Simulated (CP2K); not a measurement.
System: HfO₂, space group Pca2_1 (No. 29).

Structure:
```
CELL_PARAMETERS angstrom
5.21946 0.00000 0.00000
0.00000 5.00476 0.00000
0.00000 0.00000 5.03269
ATOMIC_POSITIONS crystal
Hf 0.96699 0.73252 0.74144
Hf 0.53301 0.73252 0.24144
Hf 0.46699 0.26748 0.74144
Hf 0.03301 0.26748 0.24144
O 0.63213 0.92865 0.87927
O 0.86787 0.92865 0.37927
O 0.23395 0.53988 0.49229
O 0.26605 0.53988 0.99229
O 0.76605 0.46012 0.99229
O 0.73395 0.46012 0.49229
O 0.13213 0.07135 0.87927
O 0.36787 0.07135 0.37927
```

Method: DFT in Gaussian orbitals with a plane-wave density, no spin polarisation; energies at scaled volumes of the given cell, shape and fractions fixed, counted from the fit's minimum, third-order Birch-Murnaghan fit (CP2K 2026.2). Level: PBE.

| setting | value |
| --- | --- |
| k mesh | 5×6×5 |
| occupations | Fermi–Dirac |
| smearing width | 0.05 eV |
| potentials | GTH PBE with UZH TZVP basis |
| density cutoff | 8163 eV |
| program settings | ngrids 5, basis sets Hf TZVP-MOLOPT-PBE-GTH-q12, basis sets O TZVP-MOLOPT-PBE-GTH-q6, cutoff ry 600 Ry, rel cutoff ry 60 Ry |

Predict the energy and pressure against volume. The volume takes the values 10.30, 10.52, 10.74, 10.96, 11.17, 11.39, 11.61 Å³/atom.

A third-order Birch–Murnaghan fit gives V0 = 11.11 Å³/atom, B0 = 242 GPa and B′ = 4.2. The energy is 51.08 meV/atom at volume 10.30 Å³/atom and 15.98 meV/atom at 11.61 Å³/atom; the lowest computed point is at volume 11.17 Å³/atom (0.27 meV/atom), in a single well. The pressure falls from 21.62 GPa at volume 10.30 Å³/atom to −9.81 GPa at 11.61 Å³/atom, and changes sign near 11.11 Å³/atom.

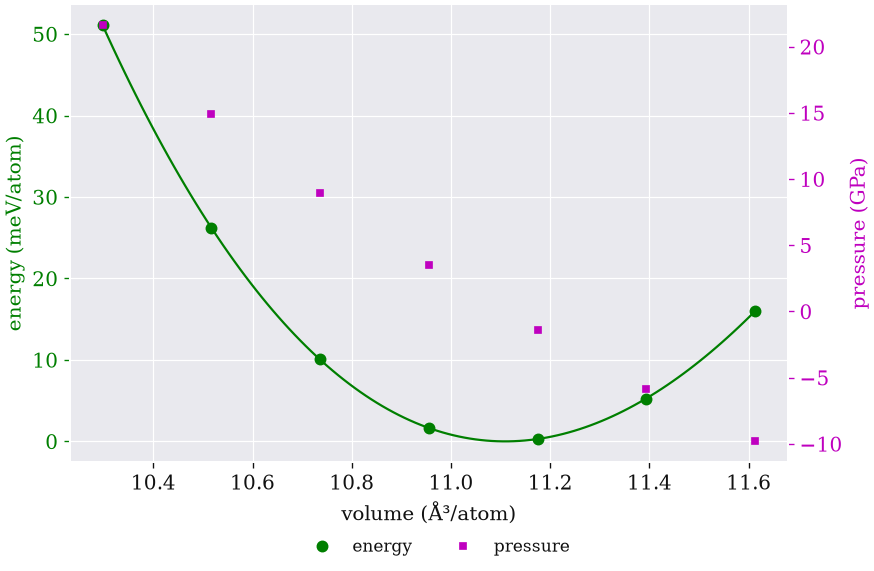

Keep in mind: shape and atomic fractions are frozen while scaling, which makes layered, chain and framework solids too stiff.

The PBE equation of state behind this (12 atoms in its input) needed 2.2 min on 8 threads of Intel Xeon 6975P-C (Granite Rapids). The host was shared with other jobs, which can slow a run.
